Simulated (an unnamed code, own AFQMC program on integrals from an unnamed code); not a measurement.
# GeH₄+ (doublet): quantum Monte Carlo beside coupled cluster at scale of all distances = 1.000, 6-31G

Aim: compute GeH₄+ (doublet) with auxiliary-field quantum Monte Carlo on the same integrals as coupled cluster, and set the energies side by side.

Program: unnamed code, Gaussian basis, and an in-house AFQMC program on its integrals; all values are calculated. Level of theory: 6-31G, frozen cores. These are calculated values, not measurements.

To be run: Full CI; PBE (unrestricted); r2SCAN (unrestricted); PBE0 (unrestricted); B3LYP (unrestricted); CCSD(T) on UHF; wB97M-V (unrestricted); B2PLYP (unrestricted); Full CI; Full CI (quartet); CCSDT(Q) on UHF; CCSDTQ on UHF; Phaseless AFQMC, CISD trial on UHF; Phaseless AFQMC, single-determinant trial on UHF; Free-projection AFQMC, CISD trial on UHF; Phaseless AFQMC, single-determinant trial on UHF.

8 further runs of the same task are left out: 1 for a known fault of the program, 7 that didn't finish.

### Step 1. What is computed

The geometry derives from a PBE0/def2-TZVP stationary point (not a proven minimum). All distances are scaled together. No spin-orbit coupling is included. The filled d shell of Ge may be among the frozen orbitals whatever the setting's name suggests; the logs give the count.

5 atoms, charge 1, spin multiplicity 2.

Atoms are counted from 1 here; the program's logs count them from 0.

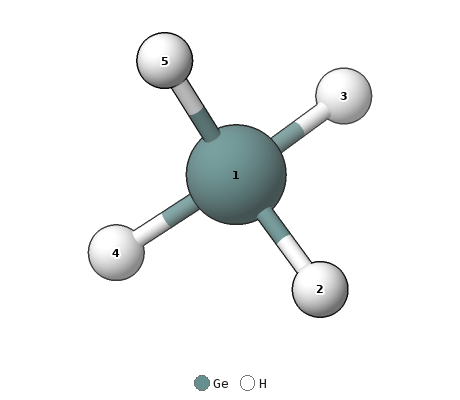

The structure; germanium teal, hydrogen white; atoms are numbered from 1 in the order of the file.

### Step 2. Full CI

The input, in.yaml:

```yaml
crystal:
  periodic: [false, false, false]
  atoms:
    - {symbol: Ge, position_ang: [0.000000, 0.000000, 0.000000]}
    - {symbol: H, position_ang: [0.561303, 1.033925, 1.032591]}
    - {symbol: H, position_ang: [-0.569863, -1.029690, 1.032135]}
    - {symbol: H, position_ang: [-0.559224, 1.030817, -1.036818]}
    - {symbol: H, position_ang: [0.567783, -1.035053, -1.027908]}
basis:
  gaussian: {orbitals: 6-31G}
total_charge: 1
magnetization: {spin_polarized: false, initial_magnetization: 1}
correlation: {method: fci, electrons: outside_noble_gas}
```

Command:

```console
dft run in.yaml --threads 1 --pin off --events-out ev --progress --plain --max-ram 16896MiB --backend cuda --devices 0, --max-vram 18GiB
```

Output:

```text
Functional definition: HF
  name "HF"
  cite "Fock, Z. Phys. 61, 126 (1930) doi:10.1007/BF01340294"
  parent pbe
  exchange = exact_x
  correlation = 0
664 factors; integrals over basis functions are off by at most 7.9e-8 eV
mean field evaluation 1: about -56514.8824 eV, gradient 7.0e0 eV
mean field evaluation 2: about -56514.9103 eV, gradient 7.1e0 eV
mean field evaluation 4: about -56515.1658 eV, gradient 5.7e-1 eV
mean field evaluation 8: about -56515.1660 eV, gradient 1.9e-5 eV
mean field evaluation 16: about -56515.1398 eV, gradient 1.6e0 eV
mean field -56515.16602374 eV, -2076.8940440169 hartree, gradient 2.5e-7 eV, S^2 0.750000; 2 other end points of the search recorded, 0 dependent functions left out
mean field evaluation 32: about -56515.3247 eV, gradient 6.8e-1 eV
14 core orbitals not correlated: weight in the atoms' cores, before any rotation towards them, 0.997 or more for the frozen orbitals, at most 0.002 for the correlated occupied ones
reference -56515.16602374 eV, -2076.8940440169 hartree; 4, 3 occupied and 19, 20 virtual orbitals, 664 factors
state -56517.77336424 eV, -2076.9898620130 hartree
Total energy: -56517.77336424 eV, -2076.9898620130 hartree
```

It took 15 s on 1 × NVIDIA H100 80GB HBM3 with 1 thread of AMD EPYC 7R13 (Zen 3), shared host; peak host memory 1.5 GiB.

From the report: 3,921,185 determinants, symmetry A1.

### Step 3. PBE (unrestricted)

Changes to in.yaml since step 2:

```diff
@@ -11,3 +11,4 @@
 total_charge: 1
-magnetization: {spin_polarized: false, initial_magnetization: 1}
-correlation: {method: fci, electrons: outside_noble_gas}
+magnetization: {spin_polarized: true, initial_magnetization: 1}
+hamiltonian: {xc: {name: PBE}}
+output: {orbitals: {seedname: orbitals}}
```

Command:

```console
dft run in.yaml --threads 1 --pin off --events-out ev --progress --plain --max-ram 5632MiB --backend cpu
```

Output:

```text
Functional definition: PBE
  name "PBE"
  cite "Perdew, Burke & Ernzerhof, Phys. Rev. Lett. 77, 3865 (1996) doi:10.1103/PhysRevLett.77.3865"
  parent pbe
  parameter kappa = 0.804
  parameter beta = 0.06672455060314922
  exchange = pbe_x(kappa = kappa, mu = beta*pi^2/3)
  correlation = pbe_c(beta = beta)
378 factors; integrals over basis functions are off by at most 3.8e-4 eV
mean field evaluation 1: about -56552.5039 eV, gradient 6.9e0 eV
mean field evaluation 2: about -56552.7869 eV, gradient 2.9e0 eV
mean field evaluation 4: about -56552.8458 eV, gradient 3.2e-1 eV
mean field evaluation 8: about -56552.8345 eV, gradient 4.4e-4 eV
mean field -56552.83451825 eV, -2078.2783356577 hartree, gradient 5.8e-6 eV, S^2 0.752227; 0 other end points of the search recorded, 0 dependent functions left out
reference -56552.83454896 eV, -2078.2783367862 hartree; 18, 17 occupied and 19, 20 virtual orbitals, 378 factors
Total energy: -56552.83454896 eV, -2078.2783367862 hartree
```

Run time: 0.66 s. Hardware: 1 thread of AMD EPYC 7R13 (Zen 3), shared host; peak memory 1.5 GiB.

From the report: ⟨S²⟩ of the determinant 0.752 (pure doublet: 0.75).

### Step 4. r2SCAN (unrestricted)

Changes to in.yaml since step 3:

```diff
@@ -12,3 +12,2 @@
 magnetization: {spin_polarized: true, initial_magnetization: 1}
-hamiltonian: {xc: {name: PBE}}
-output: {orbitals: {seedname: orbitals}}
+hamiltonian: {xc: {name: r2SCAN}}
```

The command is unchanged.

Output:

```text
Functional definition: r2SCAN
  name "r2SCAN"
  cite "Furness, Kaplan, Ning, Perdew & Sun, J. Phys. Chem. Lett. 11, 8208 (2020) doi:10.1021/acs.jpclett.0c02405"
  cite "Furness, Kaplan, Ning, Perdew & Sun, J. Phys. Chem. Lett. 11, 9248 (2020) doi:10.1021/acs.jpclett.0c03077"
  parent r2scan
  parameter k0 = 0.174
  parameter k1 = 0.065
  parameter a1 = 4.9479
  exchange = r2scan_x(k0 = k0, k1 = k1, a1 = a1)
  correlation = r2scan_c
378 factors; integrals over basis functions are off by at most 3.8e-4 eV
mean field evaluation 1: about -56560.8337 eV, gradient 5.1e0 eV
mean field evaluation 2: about -56561.0110 eV, gradient 1.9e0 eV
mean field evaluation 4: about -56561.0431 eV, gradient 2.8e-1 eV
mean field evaluation 8: about -56561.0358 eV, gradient 4.8e-3 eV
mean field -56561.03583850 eV, -2078.5797286179 hartree, gradient 1.5e-5 eV, S^2 0.755935; 0 other end points of the search recorded, 0 dependent functions left out
reference -56561.03584864 eV, -2078.5797289906 hartree; 18, 17 occupied and 19, 20 virtual orbitals, 378 factors
Total energy: -56561.03584864 eV, -2078.5797289906 hartree
```

Wall time 1.3 s (1 thread of AMD EPYC 7R13 (Zen 3), shared host); peak memory 1.5 GiB.

From the report: ⟨S²⟩ of the determinant 0.756 (pure doublet: 0.75).

### Step 5. PBE0 (unrestricted)

Changes to in.yaml since step 4:

```diff
@@ -12,2 +12,3 @@
 magnetization: {spin_polarized: true, initial_magnetization: 1}
-hamiltonian: {xc: {name: r2SCAN}}
+hamiltonian: {xc: {name: PBE0}}
+output: {orbitals: {seedname: orbitals}}
```

Same command.

Output:

```text
Functional definition: PBE0
  name "PBE0"
  cite "Adamo & Barone, J. Chem. Phys. 110, 6158 (1999) doi:10.1063/1.478522"
  cite "Perdew, Burke & Ernzerhof, Phys. Rev. Lett. 77, 3865 (1996) doi:10.1103/PhysRevLett.77.3865"
  parent pbe
  parameter a = 0.25
  parameter kappa = 0.804
  parameter beta = 0.06672455060314922
  exchange = (1 - a)*pbe_x(kappa = kappa, mu = beta*pi^2/3) + a*exact_x
  correlation = pbe_c(beta = beta)
378 factors; integrals over basis functions are off by at most 3.8e-4 eV
mean field evaluation 1: about -56554.1904 eV, gradient 4.2e0 eV
mean field evaluation 2: about -56554.3153 eV, gradient 1.4e0 eV
mean field evaluation 4: about -56554.3447 eV, gradient 7.4e-1 eV
mean field evaluation 8: about -56554.3468 eV, gradient 1.6e-2 eV
mean field evaluation 16: about -56554.3468 eV, gradient 1.7e-5 eV
mean field -56554.34678785 eV, -2078.3339105404 hartree, gradient 5.2e-6 eV, S^2 0.755891; 0 other end points of the search recorded, 0 dependent functions left out
reference -56554.34680967 eV, -2078.3339113421 hartree; 18, 17 occupied and 19, 20 virtual orbitals, 378 factors
Total energy: -56554.34680967 eV, -2078.3339113421 hartree
```

It took 0.84 s on 1 thread of AMD EPYC 7R13 (Zen 3), shared host; peak memory 1.5 GiB.

From the report: ⟨S²⟩ of the determinant 0.756 (pure doublet: 0.75).

### Step 6. B3LYP (unrestricted)

Changes to in.yaml since step 5:

```diff
@@ -12,3 +12,2 @@
 magnetization: {spin_polarized: true, initial_magnetization: 1}
-hamiltonian: {xc: {name: PBE0}}
-output: {orbitals: {seedname: orbitals}}
+hamiltonian: {xc: {name: B3LYP}}
```

Same command.

Output:

```text
Functional definition: B3LYP
  name "B3LYP"
  cite "Stephens, Devlin, Chabalowski & Frisch, J. Phys. Chem. 98, 11623 (1994) doi:10.1021/j100096a001"
  cite "Becke, Phys. Rev. A 38, 3098 (1988) doi:10.1103/PhysRevA.38.3098"
  cite "Lee, Yang & Parr, Phys. Rev. B 37, 785 (1988) doi:10.1103/PhysRevB.37.785"
  cite "Vosko, Wilk & Nusair, Can. J. Phys. 58, 1200 (1980) doi:10.1139/p80-159"
  parameter a0 = 0.2
  parameter ax = 0.72
  parameter ac = 0.81
  exchange = (1 - a0 - ax)*slater_x + ax*b88_x + a0*exact_x
  correlation = (1 - ac)*vwn_rpa_c + ac*lyp_c
378 factors; integrals over basis functions are off by at most 3.8e-4 eV
mean field evaluation 1: about -56562.8494 eV, gradient 5.3e0 eV
mean field evaluation 2: about -56563.0322 eV, gradient 1.6e0 eV
mean field evaluation 4: about -56563.0526 eV, gradient 4.1e-1 eV
mean field evaluation 8: about -56563.0634 eV, gradient 7.0e-3 eV
mean field evaluation 16: about -56563.0634 eV, gradient 2.7e-5 eV
mean field -56563.06338702 eV, -2078.6542396514 hartree, gradient 9.4e-6 eV, S^2 0.755953; 0 other end points of the search recorded, 0 dependent functions left out
reference -56563.06357067 eV, -2078.6542464006 hartree; 18, 17 occupied and 19, 20 virtual orbitals, 378 factors
Total energy: -56563.06357067 eV, -2078.6542464006 hartree
```

Run time: 0.91 s. Hardware: 1 thread of AMD EPYC 7R13 (Zen 3), shared host; peak memory 1.5 GiB.

From the report: ⟨S²⟩ of the determinant 0.756 (pure doublet: 0.75).

### Step 7. CCSD(T) on UHF

Changes to in.yaml since step 6:

```diff
@@ -12,2 +12,2 @@
 magnetization: {spin_polarized: true, initial_magnetization: 1}
-hamiltonian: {xc: {name: B3LYP}}
+correlation: {method: ccsd_t, electrons: outside_noble_gas, hamiltonian_folder: ham}
```

Command:

```console
dft run in.yaml --threads 1 --pin off --events-out ev --progress --plain --max-ram 16896MiB --backend cuda --devices 0, --max-vram 18GiB
```

Output:

```text
Functional definition: HF
  name "HF"
  cite "Fock, Z. Phys. 61, 126 (1930) doi:10.1007/BF01340294"
  parent pbe
  exchange = exact_x
  correlation = 0
378 factors; integrals over basis functions are off by at most 3.8e-4 eV
mean field evaluation 1: about -56514.9447 eV, gradient 5.8e0 eV
mean field evaluation 2: about -56514.9464 eV, gradient 5.8e0 eV
mean field evaluation 4: about -56515.3396 eV, gradient 1.0e0 eV
mean field evaluation 8: about -56515.3660 eV, gradient 5.0e-3 eV
mean field evaluation 16: about -56515.3647 eV, gradient 1.6e-2 eV
mean field evaluation 32: about -56513.4145 eV, gradient 2.0e-2 eV
mean field evaluation 64: about -56513.4138 eV, gradient 2.3e-1 eV
mean field -56515.36602114 eV, -2076.9013937860 hartree, gradient 7.4e-6 eV, S^2 0.789763; 4 other end points of the search recorded, 0 dependent functions left out
determinant -56515.36602114 eV, -2076.9013937860 hartree, with singles and doubles -56517.69858404 eV, -2076.9871138914 hartree
determinant -56513.41456723 eV, -2076.8296791773 hartree, with singles and doubles -56515.66235675 eV, -2076.9122839187 hartree
14 core orbitals not correlated: weight in the atoms' cores, before any rotation towards them, 0.997 or more for the frozen orbitals, at most 0.002 for the correlated occupied ones
reference -56515.36602114 eV, -2076.9013937860 hartree; 4, 3 occupied and 19, 20 virtual orbitals, 378 factors
second order -1.56256116 eV of doubles, -0.00000000 eV of singles
cycle   1  -2.33316599 eV  change   -7.3e-2 eV  update   1.2e-2
cycle   2  -2.33848178 eV  change   -5.3e-3 eV  update   4.0e-3
cycle   3  -2.34077454 eV  change   -2.3e-3 eV  update   1.3e-3
cycle   4  -2.34140741 eV  change   -6.3e-4 eV  update   4.2e-4
cycle   5  -2.34168514 eV  change   -2.8e-4 eV  update   1.7e-4
cycle   6  -2.34175866 eV  change   -7.4e-5 eV  update   4.1e-5
cycle   7  -2.34176231 eV  change   -3.6e-6 eV  update   7.9e-6
perturbative correction -0.04472827 eV, -0.0016437336 hartree
Total energy: -56517.75251172 eV, -2076.9890956971 hartree
```

Run time: 6 s. Hardware: 1 × NVIDIA H100 80GB HBM3 with 1 thread of AMD EPYC 7R13 (Zen 3), shared host; peak host memory 1.5 GiB.

From the report: ⟨S²⟩ of the determinant 0.790 (pure doublet: 0.75); correlation -2.3865 eV; T1 0.022; largest double amplitude 0.07.

This run also writes the integrals to the folder ham.

### Step 8. wB97M-V (unrestricted)

Changes to in.yaml since step 7:

```diff
@@ -12,2 +12,3 @@
 magnetization: {spin_polarized: true, initial_magnetization: 1}
-correlation: {method: ccsd_t, electrons: outside_noble_gas, hamiltonian_folder: ham}
+hamiltonian: {xc: {name: wB97M-V}}
+output: {orbitals: {seedname: orbitals}}
```

Command:

```console
dft run in.yaml --threads 1 --pin off --events-out ev --progress --plain --max-ram 5632MiB --backend cpu
```

Output:

```text
Functional definition: wB97M-V
  name "wB97M-V"
  cite "Mardirossian & Head-Gordon, J. Chem. Phys. 144, 214110 (2016) doi:10.1063/1.4952647"
  cite "Becke, J. Chem. Phys. 107, 8554 (1997) doi:10.1063/1.475007"
  cite "Vydrov & Van Voorhis, J. Chem. Phys. 133, 244103 (2010) doi:10.1063/1.3521275"
  # Of w^i u^j: cxij and so on, Table III.
  parameter omega = 0.3/bohr
  parameter cx = 0.15
  parameter cx01 = 1.007
  parameter cx10 = 0.259
  parameter css00 = 0.443
  parameter css04 = -1.437
  parameter css10 = -4.535
  parameter css20 = -3.390
  parameter css43 = 4.278
  parameter cos00 = 1.000
  parameter cos10 = 1.358
  parameter cos20 = 2.924
  parameter cos21 = -8.812
  parameter cos60 = -1.390
  parameter cos61 = 9.142
  parameter b = 6.0
  parameter c = 0.01
  gx(w, u) = 1 - cx + cx01*u + cx10*w
  gss(w, u) = css00 + css04*u^4 + css10*w + css20*w^2 + css43*w^4*u^3
  gos(w, u) = cos00 + cos10*w + (cos20 + cos21*u)*w^2 + (cos60 + cos61*u)*w^6
  exchange = spin_sum(e_x_unif_sr(omega)*gx(b97_w, b97_u_x)) + cx*exact_x_sr(omega) + exact_x_lr(omega)
  correlation = spin_sum(e_c_pw_mod_same_spin*gss(b97_w, b97_u_same))
      + integral(e_c_pw_mod_opposite_spin*gos(b97_w_opposite, b97_u_opposite)) + vv10(b, c)
378 factors; integrals over basis functions are off by at most 3.8e-4 eV
116 factors; integrals over basis functions are off by at most 1.7e-5 eV
mean field evaluation 1: about -56557.7300 eV, gradient 3.7e0 eV
mean field evaluation 2: about -56557.8238 eV, gradient 1.3e0 eV
mean field evaluation 4: about -56557.8336 eV, gradient 1.5e-1 eV
mean field evaluation 8: about -56557.8401 eV, gradient 1.0e-2 eV
mean field evaluation 16: about -56557.8401 eV, gradient 8.5e-6 eV
mean field -56557.84006548 eV, -2078.4622861253 hartree, gradient 8.7e-6 eV, S^2 0.756400; 0 other end points of the search recorded, 0 dependent functions left out
reference -56557.84010110 eV, -2078.4622874344 hartree; 18, 17 occupied and 19, 20 virtual orbitals, 378 factors
Total energy: -56557.84010110 eV, -2078.4622874344 hartree
```

It took 3.1 s on 1 thread of AMD EPYC 7R13 (Zen 3), shared host; peak memory 1.5 GiB.

From the report: ⟨S²⟩ of the determinant 0.756 (pure doublet: 0.75).

### Step 9. B2PLYP (unrestricted)

Changes to in.yaml since step 8:

```diff
@@ -12,3 +12,3 @@
 magnetization: {spin_polarized: true, initial_magnetization: 1}
-hamiltonian: {xc: {name: wB97M-V}}
-output: {orbitals: {seedname: orbitals}}
+hamiltonian: {xc: {name: B2PLYP}}
+correlation: {electrons: outside_noble_gas}
```

The command is unchanged.

Output:

```text
Functional definition: B2PLYP
  name "B2PLYP"
  cite "Grimme, J. Chem. Phys. 124, 034108 (2006) doi:10.1063/1.2148954"
  cite "Becke, Phys. Rev. A 38, 3098 (1988) doi:10.1103/PhysRevA.38.3098"
  cite "Lee, Yang & Parr, Phys. Rev. B 37, 785 (1988) doi:10.1103/PhysRevB.37.785"
  parameter a = 0.53
  parameter c = 0.27
  exchange = (1 - a)*b88_x + a*exact_x
  correlation = (1 - c)*lyp_c + c*(mp2_os + mp2_ss)
378 factors; integrals over basis functions are off by at most 3.8e-4 eV
mean field evaluation 1: about -56548.8598 eV, gradient 3.7e0 eV
mean field evaluation 2: about -56548.8555 eV, gradient 3.7e0 eV
mean field evaluation 4: about -56548.9884 eV, gradient 6.3e-1 eV
mean field evaluation 8: about -56548.9930 eV, gradient 7.6e-3 eV
mean field -56548.99297803 eV, -2078.1371616585 hartree, gradient 3.0e-6 eV, S^2 0.765575; 0 other end points of the search recorded, 0 dependent functions left out
14 core orbitals not correlated: weight in the atoms' cores, before any rotation towards them, 0.996 or more for the frozen orbitals, at most 0.002 for the correlated occupied ones
reference -56548.99309391 eV, -2078.1371659169 hartree; 4, 3 occupied and 19, 20 virtual orbitals, 378 factors
second order -2.09483999 eV of doubles, -0.00000000 eV of singles
Total energy: -56549.55870070 eV, -2078.1579515833 hartree
```

Wall time 0.81 s (1 thread of AMD EPYC 7R13 (Zen 3), shared host); peak memory 1.5 GiB.

From the report: ⟨S²⟩ of the determinant 0.766 (pure doublet: 0.75).

### Step 10. Full CI

The input, in.yaml:

```yaml
hamiltonian:
  integrals:
    folder: ../ham
correlation: {method: fci}
```

Command:

```console
dft run in.yaml --threads 1 --pin off --events-out ev --progress --plain --max-ram 16896MiB --backend cuda --devices 0, --max-vram 18GiB
```

Output:

```text
Functional definition: HF
  name "HF"
  cite "Fock, Z. Phys. 61, 126 (1930) doi:10.1007/BF01340294"
  parent pbe
  exchange = exact_x
  correlation = 0
reference -56515.36602114 eV, -2076.9013937860 hartree; 4, 3 occupied and 19, 20 virtual orbitals, 378 factors
state -56517.77439146 eV, -2076.9898997628 hartree
Total energy: -56517.77439146 eV, -2076.9898997628 hartree
```

Wall time 7.5 s (1 × NVIDIA H100 80GB HBM3 with 1 thread of AMD EPYC 7R13 (Zen 3), shared host); peak host memory 1.5 GiB.

From the report: 15,682,205 determinants.

### Step 11. Full CI (quartet)

The input, in.yaml:

```yaml
crystal:
  periodic: [false, false, false]
  atoms:
    - {symbol: Ge, position_ang: [0.000000, 0.000000, 0.000000]}
    - {symbol: H, position_ang: [0.561303, 1.033925, 1.032591]}
    - {symbol: H, position_ang: [-0.569863, -1.029690, 1.032135]}
    - {symbol: H, position_ang: [-0.559224, 1.030817, -1.036818]}
    - {symbol: H, position_ang: [0.567783, -1.035053, -1.027908]}
basis:
  gaussian: {orbitals: 6-31G}
total_charge: 1
magnetization: {spin_polarized: false, initial_magnetization: 3}
correlation: {method: fci, electrons: outside_noble_gas}
```

Same command.

Output:

```text
Functional definition: HF
  name "HF"
  cite "Fock, Z. Phys. 61, 126 (1930) doi:10.1007/BF01340294"
  parent pbe
  exchange = exact_x
  correlation = 0
664 factors; integrals over basis functions are off by at most 7.9e-8 eV
mean field evaluation 1: about -56507.7401 eV, gradient 9.6e0 eV
mean field evaluation 2: about -56507.7899 eV, gradient 9.6e0 eV
mean field evaluation 4: about -56509.1345 eV, gradient 1.8e0 eV
mean field evaluation 8: about -56509.2867 eV, gradient 2.8e-1 eV
mean field evaluation 16: about -56507.7892 eV, gradient 9.6e0 eV
mean field -56509.28944413 eV, -2076.6780836997 hartree, gradient 3.0e-6 eV, S^2 3.750000; 1 other end points of the search recorded, 0 dependent functions left out
mean field evaluation 32: about -56509.3205 eV, gradient 2.9e-1 eV
14 core orbitals not correlated: weight in the atoms' cores, before any rotation towards them, 0.998 or more for the frozen orbitals, at most 0.001 for the correlated occupied ones
reference -56509.28944413 eV, -2076.6780836997 hartree; 5, 2 occupied and 18, 21 virtual orbitals, 664 factors
state -56511.02772628 eV, -2076.7419643904 hartree
Total energy: -56511.02772628 eV, -2076.7419643904 hartree
```

Wall time 19 s (1 × NVIDIA H100 80GB HBM3 with 1 thread of AMD EPYC 7R13 (Zen 3), shared host); peak host memory 1.5 GiB.

From the report: 2,128,518 determinants, symmetry B1.

(Continued in part 2 of 2.)
